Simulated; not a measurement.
# TiS₂: projected density of states

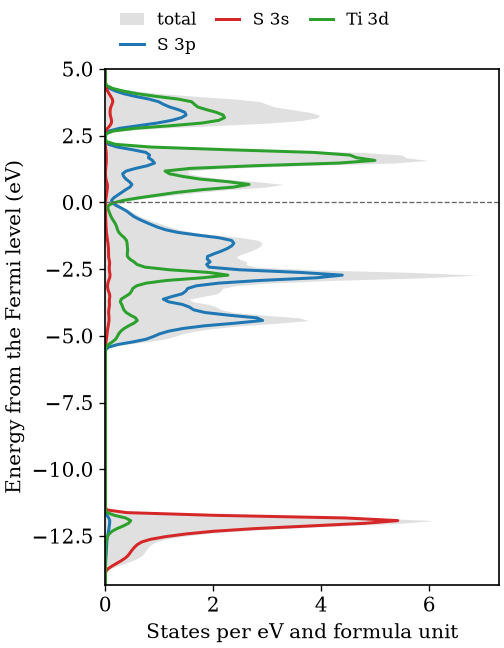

TiS₂ in the trigonal space group P3̄m1, with a = 3.412 Å and c = 5.695 Å. A PBEsol calculation by the program (a plane-wave cutoff of 420 eV and 12 × 12 × 6 k-points); the density of states was taken on 12 × 12 × 8 k-points. The curves are smoothed (Gaussian, σ = 0.1 eV). Zero is the Fermi level.

At the Fermi level the density of states is 0.33 states per eV and formula unit, a mix of Ti 3d (52 %) and S 3p (44 %). That is read off the smoothed curve; the run's unsmoothed value, 0.21, hangs more on the mesh. The Fermi level lies at a dip of the curve, which within 1.5 eV rises to 2.8 below and 5.3 above. The highest peak of filled states in the plot, at about −2.7 eV, is mostly S 3p (66 %) with Ti 3d (30 %). From the Fermi level filled states run without a break down to −5.3 eV; the lowest 1 eV of this range is mainly S 3p (74 %) with Ti 3d (17 %).

By the usual oxidation states every shell is full or empty here, so PBEsol may have closed a gap that the real material has.

The run (SCF, fields at the nuclei and DOS, PBEsol, TiS2, 3 atoms, k-mesh 12×12×6, cutoff 420 eV, dense mesh 12×12×8) took 8.2 s on 4 threads of Intel Xeon at 2.70GHz, shared host.
